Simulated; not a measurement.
# Bands by layer and vacuum level of monolayer T-CdI2

Aim: the bands that angle-resolved photoemission would see on monolayer T-CdI2, and the vacuum level.

Calculated with an electronic-structure code; DFT, PBEsol, plane-wave PAW, default files, scalar-relativistic, in the first sound run; inputs show where later runs differ.

### 1. Starting point

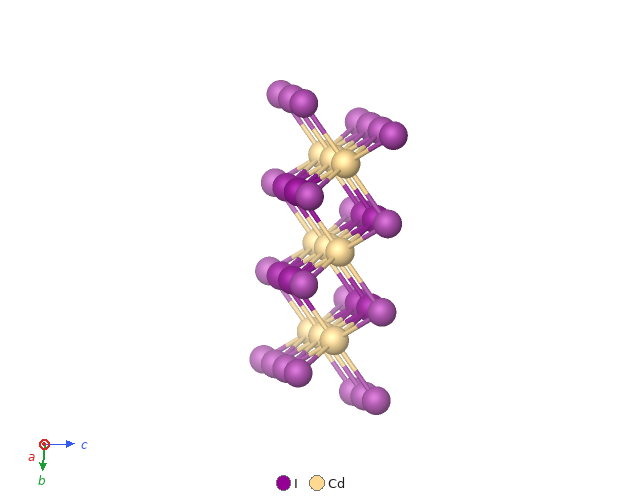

Start, viewed from the side, with the c axis across the page; iodine purple, cadmium orange. 2×2×1 cells are drawn. Some periodic images of atoms are drawn too.

The cell holds 3 atoms: 2 I and 1 Cd. Cell: a = 4.244 Å, b = 4.244 Å, c = 18.419 Å, α = 90.0°, β = 90.0°, γ = 120.0°. It derives from CdI2. How the cell was made: sheets cut from a layered crystal; 1 sheet. Regions: L1, 1 atom (1 I); L2, 1 atom (1 Cd); L3, 1 atom (1 I). Vacuum lies along c.

As a file:

```cif
data_structure
_symmetry_space_group_name_H-M 'P 1'
_symmetry_Int_Tables_number 1
_cell_length_a 4.2440
_cell_length_b 4.2440
_cell_length_c 18.4185
_cell_angle_alpha 90.000
_cell_angle_beta 90.000
_cell_angle_gamma 120.000
_cell_volume 287.30
loop_
_atom_site_label
_atom_site_type_symbol
_atom_site_fract_x
_atom_site_fract_y
_atom_site_fract_z
_atom_site_occupancy
I1 I 0.33333 0.66667 0.59280 1
Cd2 Cd 0.00000 0.00000 0.50000 1
I3 I 0.66667 0.33333 0.40720 1
```

### 2. Relaxing the atoms

Levels and vacuum steps follow bond lengths, so the atoms are relaxed first. A dispersion term is on.

The input, input.yaml:

```yaml
crystal:
  lattice:
    - [4.244, 0.0, 0.0]
    - [-2.122, 3.675411814, 0.0]
    - [0.0, 0.0, 18.4185256]
  atoms:
    - { symbol: I, position: [0.333333333, 0.666666667, 0.592801283] }
    - { symbol: Cd, position: [0.0, 0.0, 0.5] }
    - { symbol: I, position: [0.666666667, 0.333333333, 0.407198717] }
kpoints:
  mp_grid: { grid: [6, 6, 1] }
scf:
  occupations: { method: fermi_dirac, width: 0.02 }
  n_extra_bands: 8
hamiltonian:
  xc: pbesol
  pseudopotentials: { kind: paw }
  dispersion: d3bj
output:
  forces: true
  write_potential: true
  volumetric_format: []
relax:
  f_tol: 0.03
  max_steps: 45
```

Launch:

```bash
dft run input.yaml --threads 4 --pin off --max-ram 10240MiB --backend cpu --events-out ev --progress --plain --runs-dir out
```

Numbers of over 12 decimals in the logs are rounded to 6 here.

Log:

```text
scf.n_extra_bands = 8 over 27 filled bands (N_el = 54.0): the run solves 35 bands
Engine: dft, x86_64-unknown-linux-gnu
Pseudopotentials: kind: paw
Pseudopotential: I, paw, valence charge 17, recommended cutoff 420 eV (normal), I.paw
Pseudopotential: Cd, paw, valence charge 20, recommended cutoff 420 eV (normal), Cd.paw
Functional definition: PBEsol
  exchange = pbesol_x
  correlation = pbesol_c
Crystal: 3 atoms, lattice volume = 287.300 Å³
Basis set: ecut = 420 eV, 5563 PW (Γ), exchange–correlation on 60×60×250 points (8 copies of the dense FFT grid, shifted against one another)
Bands: 35, of which v1, the nominal top of the filled ones, is band 27 counted from 1 (26 counted from 0)
Symmetry: 12 space group operations
Space group: P-3m1 (ITA 164), of the structure as read, at distance tolerance 6.6e-5 Å
k-points: 7 of 36
Non-local potential: I, projectors of the file, l = 0: 2, l = 1: 2, l = 2: 2, l = 3: 2
Non-local potential: Cd, projectors of the file, l = 0: 3, l = 1: 2, l = 2: 2, l = 3: 1
PAW form: soft (Blöchl's): semilocal exchange-correlation on the pseudo side does not see the compensation charge
PAW frozen core: I, regenerated for the run's functional, and the local potential with it (the file was generated under x = pbe(κ = 0.804, μ = 0.219515), c = pbe(β = 0.066725))
PAW frozen core: Cd, regenerated for the run's functional, and the local potential with it (the file was generated under x = pbe(κ = 0.804, μ = 0.219515), c = pbe(β = 0.066725))
PAW one-centre angular grid: I, 590 points (default); XC on 64 Gauss nodes
PAW one-centre angular grid: Cd, 590 points (default); XC on 64 Gauss nodes
Initial density: superposition of atomic densities (neutral atoms: chi_scale 0, normalization atom), corrected by the library's trained network
Initial wavefunctions: pseudopotential atomic-orbital guess
Functional: x = pbesol(κ = 0.804, μ = 0.123457), c = pbesol(β = 0.046)
SCF iter   1: F=—  HF=-23050.922512 eV  |F-HF|=—  |Δ(HF+E_count)|=         —  Δρ=2.13e-3  dr2=1.82e-2  ethr=1.77e-3  ⟨swp⟩=12.3  Hψ=1396  notcnv=0
preconditioner: auto → Resta (q_TF=auto, 2.065 Å⁻¹)  ε∞=1.9  [insulator: Δε(μ)=2.422 eV  Ē_g=11.763 eV  σ=0.020 eV  W_gap=1.00  n_scr=54 (ndim 8)  ℏωp=11.2 eV  f_vac=0.634  D(μ)=0.00/eV (n_scr^D=0)  ε∞_Penn≈1.9  vacuum switching on, ρ_ref=1.0e-2 e/Å³]
SCF iter   2: F=—  HF=-23050.917816 eV  |F-HF|=—  |Δ(HF+E_count)|=   4.70e-3  Δρ=7.11e-4  dr2=1.03e-3  ethr=3.36e-5  ⟨swp⟩=3.7  Hψ=469  notcnv=0  defer=18
SCF iter   3: F=—  HF=-23050.918175 eV  |F-HF|=—  |Δ(HF+E_count)|=   3.58e-4  Δρ=2.93e-4  dr2=1.71e-4  ethr=1.90e-6  ⟨swp⟩=3.6  Hψ=404  notcnv=0  defer=18
SCF iter   4: F=—  HF=-23050.918322 eV  |F-HF|=—  |Δ(HF+E_count)|=   1.48e-4  Δρ=6.27e-5  dr2=1.26e-5  ethr=3.16e-7  ⟨swp⟩=2.4  Hψ=313  notcnv=0  defer=18
iter 5 did not close the SCF: its close was put off for the readings that it lacked (scf_convergence_deferred on its scf_iter line)
SCF iter   5: F=-23050.918331 eV  HF=-23050.918332 eV  |F-HF|=7.59e-8  |Δ(HF+E_count)|=   9.41e-6  Δρ=2.07e-5  dr2=1.41e-6  ethr=2.34e-8  ⟨swp⟩=2.1  Hψ=341  notcnv=0  defer=18
SCF iter   6: F=-23050.918332 eV  HF=-23050.918332 eV  |F-HF|=3.30e-7  |Δ(HF+E_count)|=   3.07e-7  Δρ=6.36e-6  dr2=9.23e-8  ethr=2.61e-9  ⟨swp⟩=8.3  Hψ=1643  notcnv=0
SCF 1 converged in 6 iterations: F = -23050.918332 eV  dr2 = 9.23e-8
  greatest PAW one-centre occupation: 1.000 electrons in one spin orbital (limit 2), on the Cd atom at site 1 (counted from 0), in its partial waves of l = 0
relax step   1: F+E_penalty+E_count = -23050.91833221 eV  Δ(F+E_penalty+E_count) = +0.000e0 eV  max|allowed force component| = 1.340e-1 eV/Å  Δτ_max = 0.0000 Å  (6 SCF iters, dr2 threshold 2.25e-5 eV, accepted)
Initial density: handed on by an earlier stage of this run
Initial wavefunctions: those handed on with the density
iter 1 solved again at ethr=2.27e-6 eV; its pass at ethr=3.10e-3 eV (dr2=1.23e-3 eV) is discarded
SCF iter   1: F=—  HF=-23050.920672 eV  |F-HF|=—  |Δ(HF+E_count)|=         —  Δρ=8.13e-4  dr2=1.55e-3  ethr=2.27e-6  ⟨swp⟩=2.4  Hψ=946  notcnv=0  defer=18
preconditioner: auto → Resta (q_TF=auto, 2.065 Å⁻¹)  ε∞=1.9  [insulator: Δε(μ)=2.535 eV  Ē_g=11.846 eV  σ=0.020 eV  W_gap=1.00  n_scr=54 (ndim 8)  ℏωp=11.2 eV  f_vac=0.639  D(μ)=0.00/eV (n_scr^D=0)  ε∞_Penn≈1.9  vacuum switching on, ρ_ref=1.0e-2 e/Å³]
SCF iter   2: F=—  HF=-23050.920327 eV  |F-HF|=—  |Δ(HF+E_count)|=   3.45e-4  Δρ=3.99e-4  dr2=2.61e-4  ethr=2.27e-6  ⟨swp⟩=2.0  Hψ=263  notcnv=0  defer=18
SCF iter   3: F=—  HF=-23050.920090 eV  |F-HF|=—  |Δ(HF+E_count)|=   2.37e-4  Δρ=1.25e-4  dr2=4.92e-5  ethr=4.84e-7  ⟨swp⟩=2.0  Hψ=318  notcnv=0  defer=18
SCF iter   4: F=—  HF=-23050.920083 eV  |F-HF|=—  |Δ(HF+E_count)|=   7.38e-6  Δρ=2.37e-5  dr2=1.57e-6  ethr=9.12e-8  ⟨swp⟩=3.0  Hψ=360  notcnv=0  defer=18
SCF iter   5: F=-23050.920083 eV  HF=-23050.920083 eV  |F-HF|=1.45e-8  |Δ(HF+E_count)|=   7.15e-7  Δρ=9.82e-6  dr2=2.27e-7  ethr=2.08e-9  ⟨swp⟩=10.4  Hψ=1515  notcnv=0
SCF 2 converged in 5 iterations: F = -23050.920083 eV  dr2 = 2.27e-7
relax step   2: F+E_penalty+E_count = -23050.92008326 eV  Δ(F+E_penalty+E_count) = -1.751e-3 eV  max|allowed force component| = 9.857e-2 eV/Å  Δτ_max = 0.0453 Å  (5 SCF iters, dr2 threshold 1.12e-6 eV, accepted)
SCF iter   1: F=—  HF=-23050.922178 eV  |F-HF|=—  |Δ(HF+E_count)|=         —  Δρ=3.50e-4  dr2=2.74e-4  ethr=5.32e-6  ⟨swp⟩=4.9  Hψ=613  notcnv=0  defer=18
preconditioner: auto → Resta (q_TF=auto, 2.065 Å⁻¹)  ε∞=1.9  [insulator: Δε(μ)=2.510 eV  Ē_g=11.812 eV  σ=0.020 eV  W_gap=1.00  n_scr=54 (ndim 8)  ℏωp=11.2 eV  f_vac=0.636  D(μ)=0.00/eV (n_scr^D=0)  ε∞_Penn≈1.9  vacuum switching on, ρ_ref=1.0e-2 e/Å³]
SCF iter   2: F=—  HF=-23050.922123 eV  |F-HF|=—  |Δ(HF+E_count)|=   5.60e-5  Δρ=1.75e-4  dr2=4.81e-5  ethr=5.07e-7  ⟨swp⟩=2.0  Hψ=323  notcnv=0  defer=18
SCF iter   3: F=—  HF=-23050.921920 eV  |F-HF|=—  |Δ(HF+E_count)|=   2.03e-4  Δρ=5.00e-5  dr2=8.81e-6  ethr=8.90e-8  ⟨swp⟩=2.7  Hψ=376  notcnv=0  defer=18
SCF iter   4: F=—  HF=-23050.921919 eV  |F-HF|=—  |Δ(HF+E_count)|=   1.36e-6  Δρ=1.07e-5  dr2=3.20e-7  ethr=1.63e-8  ⟨swp⟩=3.0  Hψ=366  notcnv=0  defer=18
SCF iter   5: F=-23050.921919 eV  HF=-23050.921919 eV  |F-HF|=6.24e-9  |Δ(HF+E_count)|=   1.51e-7  Δρ=3.92e-6  dr2=3.68e-8  ethr=1.85e-10  ⟨swp⟩=9.9  Hψ=1467  notcnv=0
SCF 3 converged in 5 iterations: F = -23050.921919 eV  dr2 = 3.68e-8
relax step   3: F+E_penalty+E_count = -23050.92191882 eV  Δ(F+E_penalty+E_count) = -1.836e-3 eV  max|allowed force component| = 3.797e-3 eV/Å  Δτ_max = 0.0195 Å  (5 SCF iters, accepted)
NSCF: frozen V_eff on 7 k-points
the band table was solved once a step of the walk had ended and its energy, with any forces and stress, was formed, with the checks that follow a solve (1618 applications of the Hamiltonian). They found nothing against the state; the energy, forces and stress were not computed again (output.eigenvalues in the input reference)
SCF converged after 5 iterations
Free energy (F): -23050.921919 eV
Harris-Foulkes:  -23050.921919 eV  (|F-HF|=6.24e-9)
Internal energy: -23050.921919 eV  (E = F + TS)
E sigma→0 (E₀):  -23050.921919 eV
Fermi energy:    -0.465825 eV
--- Per-component energies (eV) ---
  E_band       = -1681.240755
  E_kinetic    = 882.747534
  E_local      = -35118.952458  (includes V_loc(G=0)·N_el)
  E_nonlocal   = -140.148445
  E_hartree    = 17273.171263
  E_xc         = -428.600743
  E_vxc        = -476.258288  (∫ρ·V_xc dr)
  E_paw        = -13487.831356  (= ΣΔE_a)
  E_vpaw       = -1374.977028  (= ΣTr[D̂ρ^β])
  E_aug_tail   = 0.000066  (compensation charges beyond the density's cutoff)
  E_ewald      = 7968.154428
  E_disp       = -0.628452  (pairwise vdW)
  E_core_change = 1.166244  (= ΣΔE_core)
  E_smearing   = -0.000000  (= −TS)
  E_closure    = -0.000000  (closes the sum)
  Σ components = -23050.921919   (vs F -23050.921919, Δ=0.00e0)
--- Forces (eV/Å), atoms counted from 1 ---
  atom   1  I      0.00000000     0.00000000    -0.00379659
  atom   2  Cd     0.00000000     0.00000000     0.00000000
  atom   3  I      0.00000000    -0.00000000     0.00379659
  max |Σ_I F_I| component: 0.00e0 eV/Å
--- Band table (eV; the first three rows and the last of 7) ---
  k-point 0: bands = [... 23 lower, -2.0367, -2.0367, -1.7270, -1.7270, 1.2005, 2.6732, 4.2774, 4.3463, ... 4 higher]
  k-point 1: bands = [... 23 lower, -2.4471, -2.3902, -2.3847, -1.7316, 1.7101, 3.3435, 4.0707, 4.5009, ... 4 higher]
  k-point 2: bands = [... 23 lower, -3.1929, -2.9115, -2.1996, -1.8444, 1.1934, 3.4520, 4.4939, 5.2492, ... 4 higher]
  k-point 6: bands = [... 23 lower, -4.1170, -3.7841, -2.2866, -2.2866, 1.4965, 4.4974, 4.4974, 5.9743, ... 4 higher]
--- Relaxed structure (3 steps of the walk, 3 accepted, 0 SCFs on fresh bases) ---
  F+E_penalty+E_count = -23050.92191882 eV   max|allowed force component| = 3.797e-3 eV/Å
  atoms:
    - { symbol: I, position: [0.333333, 0.666667, 0.591398] }
    - { symbol: Cd, position: [0, 0, 0.500000] }
    - { symbol: I, position: [0.666667, 0.333333, 0.408602] }
```

Wall time 3.2 s (4 threads of Intel Xeon Platinum 8488C (Sapphire Rapids), shared host); peak memory 0.67 GiB; 11 s of CPU time.

The steps of the relaxation:

| step | energy less that of the first step (eV) | largest force component (eV/Å) |
| --- | --- | --- |
| 1 | 0.0000 | 0.1340 |
| 2 | -0.0018 | 0.0986 |
| 3 | -0.0036 | 0.0038 |

Forces are held to the 12 operations that the run works with; a distortion that breaks them can't arise in this run.

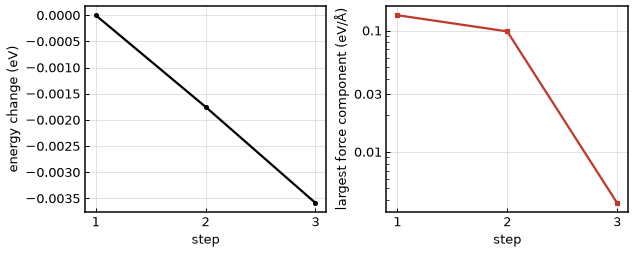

Energy and largest force along the relaxation.

The atoms that moved most (Å):

| atom | dx | dy | dz | length |
| --- | --- | --- | --- | --- |
| I1 | 0.000 | 0.000 | -0.026 | 0.026 |
| I3 | 0.000 | 0.000 | 0.026 | 0.026 |

The relaxed structure:

```xyz
3
Lattice="4.2440 0.0000 0.0000 -2.1220 3.6754 0.0000 0.0000 0.0000 18.4185" Properties=species:S:1:pos:R:3
I     0.0000    2.4503   10.8927
Cd    0.0000    0.0000    9.2093
I     2.1220    1.2251    7.5258
```

This step gave:

```yaml
free_energy: -23050.9219 eV
fermi_energy: -0.4658 eV
symmetry_operations: 12
gap_on_the_k_mesh: 2.506 eV
ionisation_potential_upper_face: 6.345 eV
upper_vacuum_level_less_the_lowest_empty_level_kohn_sham_affinity: 3.840 eV
ionisation_potential_lower_face: 6.345 eV
```

The relaxation ends 1.2 meV an atom lower, with a largest force component of 0.0038 eV/Å.

(Continued in part 2 of 3.)

[Logs are printed without paths, hosts, clocks, repeated set-up lines and the standing remarks that a program may print on its own settings, such as how far it seeks lower states.]

[Hosts, paths, dates, database ids (printed as entryN), source tags and the programs' standing remarks are cut or masked in the printed files.]

[Maps of the electrostatic potential energy from the program leave out the sawtooth potential of an applied field or a dipole correction, so their vacuum need not be flat; work functions include it.]
